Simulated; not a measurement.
# SiH₄ (singlet): B97M-V, PBE0, B3LYP over a scan of the distance H1–H2 along a hydrogen transfer, cc-pVTZ

Aim: run SiH₄ (singlet) with these functionals over a scan of the distance H1–H2 along a hydrogen transfer, and hold them against the top wave-function level at the same points.

Computed with an electronic-structure code, Gaussian basis. Level: cc-pVTZ, all electrons in the functionals.

The runs, in order: B97M-V, PBE0, B3LYP, at 0.693 Å; 0.745 Å; 0.792 Å; 0.840 Å; 0.887 Å; 0.934 Å; 0.981 Å; 1.029 Å; 1.076 Å.

4 further runs of the same task are left out: 4 that didn't finish.

## Step 1: The geometry

The geometry derives from fragments relaxed apart (PBE0/def2-TZVP) and kept rigid, so it is no stationary point. A hydrogen atom is moved between rigid fragments.

5 atoms, charge 0, spin multiplicity 1.

Atoms are counted from 1 here; the program's logs count them from 0.

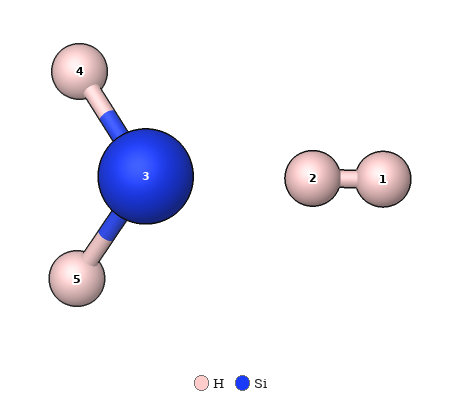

The geometry (hydrogen pink, silicon blue); atoms are numbered from 1 in the order of the file.

Geometry (Å):

```xyz
5
H4Si
H    -2.4199    0.0549    0.0000
H    -1.6749    0.0549    0.0000
Si    0.0961    0.0549    0.0000
H     0.7083   -0.8194    1.0900
H     0.7083   -0.8194   -1.0900
```

No dispersion term is added; B97M-V holds VV10 nonlocal correlation. B3LYP takes the VWN-RPA correlation.

The geometry shown and the zero of energy belong to the point 0.745 Å. The yardstick, UCCSD(T), and other wave-function levels (R restricted, U unrestricted, valence and pair active spaces) come from earlier runs.

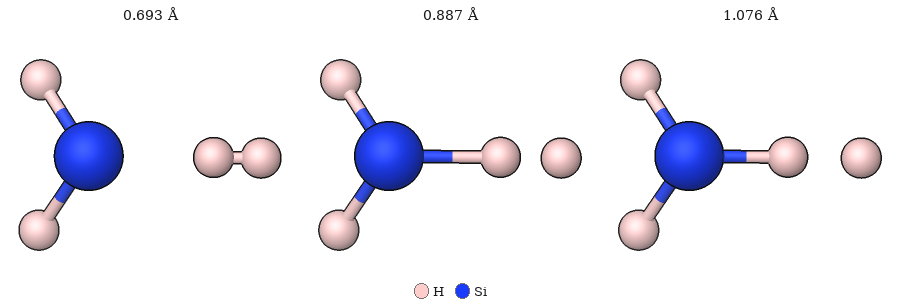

Three points of the scan; sticks are drawn by distance.

## Step 2: B97M-V, 0.693 Å

in.yaml reads:

```yaml
crystal:
  periodic: [false, false, false]
  atoms:
    - {symbol: H, position_ang: [-2.418253, 0.054876, 0.000000]}
    - {symbol: H, position_ang: [-1.725253, 0.054876, 0.000000]}
    - {symbol: Si, position_ang: [0.097747, 0.054876, 0.000000]}
    - {symbol: H, position_ang: [0.709927, -0.819409, 1.090012]}
    - {symbol: H, position_ang: [0.709927, -0.819409, -1.090012]}
basis:
  gaussian: {orbitals: cc-pVTZ}
magnetization: {spin_polarized: true, initial_magnetization: 0}
hamiltonian: {xc: {name: B97M-V}}
```

Run with:

```console
$ dft run in.yaml --threads 1 --pin off --events-out ev --progress --plain --max-ram 2393MiB
```

What it wrote, cut to the lines that bear on the results:

```text
Functional definition: B97M-V
  name "B97M-V"
  cite "Mardirossian & Head-Gordon, J. Chem. Phys. 142, 074111 (2015) doi:10.1063/1.4907719"
  cite "Becke, J. Chem. Phys. 107, 8554 (1997) doi:10.1063/1.475007"
  cite "Vydrov & Van Voorhis, J. Chem. Phys. 133, 244103 (2010) doi:10.1063/1.3521275"
  # Of w^i u^j: cxij and so on, Table III.
[...]
  gx(w, u) = cx00 + cx01*u + cx02*u^2 + (cx10 + cx11*u)*w
  gss(w, u) = css00 + css02*u^2 + css10*w + (css32*w^3 + css42*w^4)*u^2
  gos(w, u) = cos00 + cos01*u + cos03*u^3 + cos10*w + cos32*w^3*u^2
[...]
      + integral(e_c_pw_mod_opposite_spin*gos(b97_w_opposite, b97_u_opposite)) + vv10(b, c)
515 factors; their error is unknown
[...]
mean field -7937.53800296 eV, -291.6991413521 hartree, gradient 2.7e-5 eV, S^2 0.000000; 1 other end points of the search recorded, 0 dependent functions left out
reference -7937.53805086 eV, -291.6991431126 hartree; 9, 9 occupied and 81, 81 virtual orbitals, 515 factors
Total energy: -7937.53805086 eV, -291.6991431126 hartree
```

It took 12 s on 1 thread of Arm Neoverse N1, shared host.

From the report: ⟨S²⟩ of the determinant 0.000 (pure singlet: 0.00).

## Step 3: B97M-V, 0.745 Å

in.yaml reads:

```yaml
crystal:
  periodic: [false, false, false]
  atoms:
    - {symbol: H, position_ang: [-2.419885, 0.054876, 0.000000]}
    - {symbol: H, position_ang: [-1.674885, 0.054876, 0.000000]}
    - {symbol: Si, position_ang: [0.096115, 0.054876, 0.000000]}
    - {symbol: H, position_ang: [0.708296, -0.819409, 1.090012]}
    - {symbol: H, position_ang: [0.708296, -0.819409, -1.090012]}
basis:
  gaussian: {orbitals: cc-pVTZ}
magnetization: {spin_polarized: true, initial_magnetization: 0}
hamiltonian: {xc: {name: B97M-V}}
```

The command is unchanged.

What it wrote, cut to the lines that bear on the results:

```text
Functional definition: B97M-V
  name "B97M-V"
  cite "Mardirossian & Head-Gordon, J. Chem. Phys. 142, 074111 (2015) doi:10.1063/1.4907719"
  cite "Becke, J. Chem. Phys. 107, 8554 (1997) doi:10.1063/1.475007"
  cite "Vydrov & Van Voorhis, J. Chem. Phys. 133, 244103 (2010) doi:10.1063/1.3521275"
  # Of w^i u^j: cxij and so on, Table III.
[...]
  gx(w, u) = cx00 + cx01*u + cx02*u^2 + (cx10 + cx11*u)*w
[...]
  gos(w, u) = cos00 + cos01*u + cos03*u^3 + cos10*w + cos32*w^3*u^2
[...]
      + integral(e_c_pw_mod_opposite_spin*gos(b97_w_opposite, b97_u_opposite)) + vv10(b, c)
515 factors; their error is unknown
[...]
mean field -7937.59521505 eV, -291.7012438577 hartree, gradient 3.1e-5 eV, S^2 0.000000; 1 other end points of the search recorded, 0 dependent functions left out
reference -7937.59526304 eV, -291.7012456215 hartree; 9, 9 occupied and 81, 81 virtual orbitals, 515 factors
Total energy: -7937.59526304 eV, -291.7012456215 hartree
```

Wall time 12 s (1 thread of Arm Neoverse N1, shared host).

From the report: ⟨S²⟩ of the determinant 0.000 (pure singlet: 0.00).

## Step 4: B97M-V, 0.792 Å

in.yaml reads:

```yaml
crystal:
  periodic: [false, false, false]
  atoms:
    - {symbol: H, position_ang: [-2.421360, 0.054876, 0.000000]}
    - {symbol: H, position_ang: [-1.629360, 0.054876, 0.000000]}
    - {symbol: Si, position_ang: [0.094640, 0.054876, 0.000000]}
    - {symbol: H, position_ang: [0.706821, -0.819409, 1.090012]}
    - {symbol: H, position_ang: [0.706820, -0.819409, -1.090012]}
basis:
  gaussian: {orbitals: cc-pVTZ}
magnetization: {spin_polarized: true, initial_magnetization: 0}
hamiltonian: {xc: {name: B97M-V}}
```

Launched as before.

What it wrote, cut to the lines that bear on the results:

```text
Functional definition: B97M-V
  name "B97M-V"
  cite "Mardirossian & Head-Gordon, J. Chem. Phys. 142, 074111 (2015) doi:10.1063/1.4907719"
  cite "Becke, J. Chem. Phys. 107, 8554 (1997) doi:10.1063/1.475007"
  cite "Vydrov & Van Voorhis, J. Chem. Phys. 133, 244103 (2010) doi:10.1063/1.3521275"
  # Of w^i u^j: cxij and so on, Table III.
[...]
  gx(w, u) = cx00 + cx01*u + cx02*u^2 + (cx10 + cx11*u)*w
[...]
  gos(w, u) = cos00 + cos01*u + cos03*u^3 + cos10*w + cos32*w^3*u^2
[...]
      + integral(e_c_pw_mod_opposite_spin*gos(b97_w_opposite, b97_u_opposite)) + vv10(b, c)
515 factors; their error is unknown
[...]
mean field -7937.57454120 eV, -291.7004841077 hartree, gradient 3.4e-5 eV, S^2 0.000000; 1 other end points of the search recorded, 0 dependent functions left out
reference -7937.57458923 eV, -291.7004858730 hartree; 9, 9 occupied and 81, 81 virtual orbitals, 515 factors
Total energy: -7937.57458923 eV, -291.7004858730 hartree
```

Run time: 12 s. Hardware: 1 thread of Arm Neoverse N1, shared host.

From the report: ⟨S²⟩ of the determinant 0.000 (pure singlet: 0.00).

From 0.745 Å: +2.0 kJ/mol.

## Step 5: B97M-V, 0.840 Å

in.yaml reads:

```yaml
crystal:
  periodic: [false, false, false]
  atoms:
    - {symbol: H, position_ang: [-2.422866, 0.054876, 0.000000]}
    - {symbol: H, position_ang: [-1.582866, 0.054876, 0.000000]}
    - {symbol: Si, position_ang: [0.093134, 0.054876, 0.000000]}
    - {symbol: H, position_ang: [0.705314, -0.819409, 1.090012]}
    - {symbol: H, position_ang: [0.705314, -0.819409, -1.090012]}
basis:
  gaussian: {orbitals: cc-pVTZ}
magnetization: {spin_polarized: true, initial_magnetization: 0}
hamiltonian: {xc: {name: B97M-V}}
```

Same command.

What it wrote, cut to the lines that bear on the results:

```text
Functional definition: B97M-V
  name "B97M-V"
  cite "Mardirossian & Head-Gordon, J. Chem. Phys. 142, 074111 (2015) doi:10.1063/1.4907719"
  cite "Becke, J. Chem. Phys. 107, 8554 (1997) doi:10.1063/1.475007"
  cite "Vydrov & Van Voorhis, J. Chem. Phys. 133, 244103 (2010) doi:10.1063/1.3521275"
  # Of w^i u^j: cxij and so on, Table III.
[...]
  gx(w, u) = cx00 + cx01*u + cx02*u^2 + (cx10 + cx11*u)*w
[...]
  gos(w, u) = cos00 + cos01*u + cos03*u^3 + cos10*w + cos32*w^3*u^2
[...]
      + integral(e_c_pw_mod_opposite_spin*gos(b97_w_opposite, b97_u_opposite)) + vv10(b, c)
515 factors; their error is unknown
[...]
mean field -7937.50230665 eV, -291.6978295369 hartree, gradient 2.4e-5 eV, S^2 0.000000; 1 other end points of the search recorded, 0 dependent functions left out
reference -7937.50235471 eV, -291.6978313033 hartree; 9, 9 occupied and 81, 81 virtual orbitals, 515 factors
Total energy: -7937.50235471 eV, -291.6978313033 hartree
```

Run time: 13 s. Hardware: 1 thread of Arm Neoverse N1, shared host.

From the report: ⟨S²⟩ of the determinant 0.000 (pure singlet: 0.00).

From 0.745 Å: +9.0 kJ/mol.

## Step 6: B97M-V, 0.887 Å

in.yaml reads:

```yaml
crystal:
  periodic: [false, false, false]
  atoms:
    - {symbol: H, position_ang: [-2.424341, 0.054876, 0.000000]}
    - {symbol: H, position_ang: [-1.537341, 0.054876, 0.000000]}
    - {symbol: Si, position_ang: [0.091659, 0.054876, 0.000000]}
    - {symbol: H, position_ang: [0.703839, -0.819409, 1.090012]}
    - {symbol: H, position_ang: [0.703839, -0.819409, -1.090012]}
basis:
  gaussian: {orbitals: cc-pVTZ}
magnetization: {spin_polarized: true, initial_magnetization: 0}
hamiltonian: {xc: {name: B97M-V}}
```

The command is unchanged.

What it wrote, cut to the lines that bear on the results:

```text
Functional definition: B97M-V
  name "B97M-V"
  cite "Mardirossian & Head-Gordon, J. Chem. Phys. 142, 074111 (2015) doi:10.1063/1.4907719"
  cite "Becke, J. Chem. Phys. 107, 8554 (1997) doi:10.1063/1.475007"
  cite "Vydrov & Van Voorhis, J. Chem. Phys. 133, 244103 (2010) doi:10.1063/1.3521275"
  # Of w^i u^j: cxij and so on, Table III.
[...]
  gx(w, u) = cx00 + cx01*u + cx02*u^2 + (cx10 + cx11*u)*w
[...]
  gos(w, u) = cos00 + cos01*u + cos03*u^3 + cos10*w + cos32*w^3*u^2
[...]
      + integral(e_c_pw_mod_opposite_spin*gos(b97_w_opposite, b97_u_opposite)) + vv10(b, c)
515 factors; their error is unknown
[...]
mean field -7937.39344046 eV, -291.6938287782 hartree, gradient 4.1e-6 eV, S^2 0.000000; 1 other end points of the search recorded, 0 dependent functions left out
reference -7937.39348857 eV, -291.6938305462 hartree; 9, 9 occupied and 81, 81 virtual orbitals, 515 factors
Total energy: -7937.39348857 eV, -291.6938305462 hartree
```

It took 23 s on 1 thread of Arm Neoverse N1, shared host.

From the report: ⟨S²⟩ of the determinant 0.000 (pure singlet: 0.00).

From 0.745 Å: +19.5 kJ/mol.

## Step 7: B97M-V, 0.934 Å

in.yaml reads:

```yaml
crystal:
  periodic: [false, false, false]
  atoms:
    - {symbol: H, position_ang: [-2.425816, 0.054876, 0.000000]}
    - {symbol: H, position_ang: [-1.491816, 0.054876, 0.000000]}
    - {symbol: Si, position_ang: [0.090184, 0.054876, 0.000000]}
    - {symbol: H, position_ang: [0.702364, -0.819409, 1.090012]}
    - {symbol: H, position_ang: [0.702364, -0.819409, -1.090012]}
basis:
  gaussian: {orbitals: cc-pVTZ}
magnetization: {spin_polarized: true, initial_magnetization: 0}
hamiltonian: {xc: {name: B97M-V}}
```

Same command.

What it wrote, cut to the lines that bear on the results:

```text
Functional definition: B97M-V
  name "B97M-V"
  cite "Mardirossian & Head-Gordon, J. Chem. Phys. 142, 074111 (2015) doi:10.1063/1.4907719"
  cite "Becke, J. Chem. Phys. 107, 8554 (1997) doi:10.1063/1.475007"
  cite "Vydrov & Van Voorhis, J. Chem. Phys. 133, 244103 (2010) doi:10.1063/1.3521275"
  # Of w^i u^j: cxij and so on, Table III.
[...]
  gx(w, u) = cx00 + cx01*u + cx02*u^2 + (cx10 + cx11*u)*w
[...]
  gos(w, u) = cos00 + cos01*u + cos03*u^3 + cos10*w + cos32*w^3*u^2
[...]
      + integral(e_c_pw_mod_opposite_spin*gos(b97_w_opposite, b97_u_opposite)) + vv10(b, c)
515 factors; their error is unknown
[...]
mean field -7937.25354204 eV, -291.6886876062 hartree, gradient 8.5e-6 eV, S^2 0.000000; 1 other end points of the search recorded, 0 dependent functions left out
reference -7937.25359021 eV, -291.6886893763 hartree; 9, 9 occupied and 81, 81 virtual orbitals, 515 factors
Total energy: -7937.25359021 eV, -291.6886893763 hartree
```

Run time: 23 s. Hardware: 1 thread of Arm Neoverse N1, shared host.

From the report: ⟨S²⟩ of the determinant 0.000 (pure singlet: 0.00).

From 0.745 Å: +33.0 kJ/mol.

## Step 8: B97M-V, 0.981 Å

in.yaml reads:

```yaml
crystal:
  periodic: [false, false, false]
  atoms:
    - {symbol: H, position_ang: [-2.427291, 0.054876, 0.000000]}
    - {symbol: H, position_ang: [-1.446291, 0.054876, 0.000000]}
    - {symbol: Si, position_ang: [0.088709, 0.054876, 0.000000]}
    - {symbol: H, position_ang: [0.700889, -0.819409, 1.090012]}
    - {symbol: H, position_ang: [0.700889, -0.819409, -1.090012]}
basis:
  gaussian: {orbitals: cc-pVTZ}
magnetization: {spin_polarized: true, initial_magnetization: 0}
hamiltonian: {xc: {name: B97M-V}}
```

Launched as before.

What it wrote, cut to the lines that bear on the results:

```text
Functional definition: B97M-V
  name "B97M-V"
  cite "Mardirossian & Head-Gordon, J. Chem. Phys. 142, 074111 (2015) doi:10.1063/1.4907719"
  cite "Becke, J. Chem. Phys. 107, 8554 (1997) doi:10.1063/1.475007"
  cite "Vydrov & Van Voorhis, J. Chem. Phys. 133, 244103 (2010) doi:10.1063/1.3521275"
  # Of w^i u^j: cxij and so on, Table III.
[...]
  gx(w, u) = cx00 + cx01*u + cx02*u^2 + (cx10 + cx11*u)*w
[...]
  gos(w, u) = cos00 + cos01*u + cos03*u^3 + cos10*w + cos32*w^3*u^2
[...]
      + integral(e_c_pw_mod_opposite_spin*gos(b97_w_opposite, b97_u_opposite)) + vv10(b, c)
515 factors; their error is unknown
[...]
mean field -7937.08536463 eV, -291.6825072006 hartree, gradient 4.8e-6 eV, S^2 0.000000; 1 other end points of the search recorded, 0 dependent functions left out
reference -7937.08541286 eV, -291.6825089727 hartree; 9, 9 occupied and 81, 81 virtual orbitals, 515 factors
Total energy: -7937.08541286 eV, -291.6825089727 hartree
```

Wall time 22 s (1 thread of Arm Neoverse N1, shared host).

From the report: ⟨S²⟩ of the determinant 0.000 (pure singlet: 0.00).

From 0.745 Å: +49.2 kJ/mol.

## Step 9: B97M-V, 1.029 Å

in.yaml reads:

```yaml
crystal:
  periodic: [false, false, false]
  atoms:
    - {symbol: H, position_ang: [-2.428798, 0.054876, 0.000000]}
    - {symbol: H, position_ang: [-1.399798, 0.054876, 0.000000]}
    - {symbol: Si, position_ang: [0.087202, 0.054876, 0.000000]}
    - {symbol: H, position_ang: [0.699383, -0.819409, 1.090012]}
    - {symbol: H, position_ang: [0.699383, -0.819409, -1.090012]}
basis:
  gaussian: {orbitals: cc-pVTZ}
magnetization: {spin_polarized: true, initial_magnetization: 0}
hamiltonian: {xc: {name: B97M-V}}
```

Same command.

What it wrote, cut to the lines that bear on the results:

```text
Functional definition: B97M-V
  name "B97M-V"
  cite "Mardirossian & Head-Gordon, J. Chem. Phys. 142, 074111 (2015) doi:10.1063/1.4907719"
  cite "Becke, J. Chem. Phys. 107, 8554 (1997) doi:10.1063/1.475007"
  cite "Vydrov & Van Voorhis, J. Chem. Phys. 133, 244103 (2010) doi:10.1063/1.3521275"
  # Of w^i u^j: cxij and so on, Table III.
[...]
  gx(w, u) = cx00 + cx01*u + cx02*u^2 + (cx10 + cx11*u)*w
[...]
  gos(w, u) = cos00 + cos01*u + cos03*u^3 + cos10*w + cos32*w^3*u^2
[...]
      + integral(e_c_pw_mod_opposite_spin*gos(b97_w_opposite, b97_u_opposite)) + vv10(b, c)
515 factors; their error is unknown
[...]
mean field -7936.88629699 eV, -291.6751915998 hartree, gradient 1.1e-5 eV, S^2 0.086602; 4 other end points of the search recorded, 0 dependent functions left out
reference -7936.88634563 eV, -291.6751933871 hartree; 9, 9 occupied and 81, 81 virtual orbitals, 515 factors
Total energy: -7936.88634563 eV, -291.6751933871 hartree
```

It took 40 s on 1 thread of Arm Neoverse N1, shared host.

From the report: ⟨S²⟩ of the determinant 0.087 (pure singlet: 0.00).

From 0.745 Å: +68.4 kJ/mol.

## Step 10: B97M-V, 1.076 Å

in.yaml reads:

```yaml
crystal:
  periodic: [false, false, false]
  atoms:
    - {symbol: H, position_ang: [-2.430273, 0.054876, 0.000000]}
    - {symbol: H, position_ang: [-1.354273, 0.054876, 0.000000]}
    - {symbol: Si, position_ang: [0.085727, 0.054876, 0.000000]}
    - {symbol: H, position_ang: [0.697908, -0.819409, 1.090012]}
    - {symbol: H, position_ang: [0.697908, -0.819409, -1.090012]}
basis:
  gaussian: {orbitals: cc-pVTZ}
magnetization: {spin_polarized: true, initial_magnetization: 0}
hamiltonian: {xc: {name: B97M-V}}
```

Same command.

What it wrote, cut to the lines that bear on the results:

```text
Functional definition: B97M-V
  name "B97M-V"
  cite "Mardirossian & Head-Gordon, J. Chem. Phys. 142, 074111 (2015) doi:10.1063/1.4907719"
  cite "Becke, J. Chem. Phys. 107, 8554 (1997) doi:10.1063/1.475007"
  cite "Vydrov & Van Voorhis, J. Chem. Phys. 133, 244103 (2010) doi:10.1063/1.3521275"
  # Of w^i u^j: cxij and so on, Table III.
[...]
  gx(w, u) = cx00 + cx01*u + cx02*u^2 + (cx10 + cx11*u)*w
[...]
  gos(w, u) = cos00 + cos01*u + cos03*u^3 + cos10*w + cos32*w^3*u^2
[...]
      + integral(e_c_pw_mod_opposite_spin*gos(b97_w_opposite, b97_u_opposite)) + vv10(b, c)
515 factors; their error is unknown
[...]
mean field -7936.67342317 eV, -291.6673686310 hartree, gradient 1.4e-5 eV, S^2 0.238567; 4 other end points of the search recorded, 0 dependent functions left out
reference -7936.67347241 eV, -291.6673704405 hartree; 9, 9 occupied and 81, 81 virtual orbitals, 515 factors
Total energy: -7936.67347241 eV, -291.6673704405 hartree
```

It took 34 s on 1 thread of Arm Neoverse N1, shared host.

From the report: ⟨S²⟩ of the determinant 0.239 (pure singlet: 0.00).

From 0.745 Å: +88.9 kJ/mol.

[end of part 1 of 3]
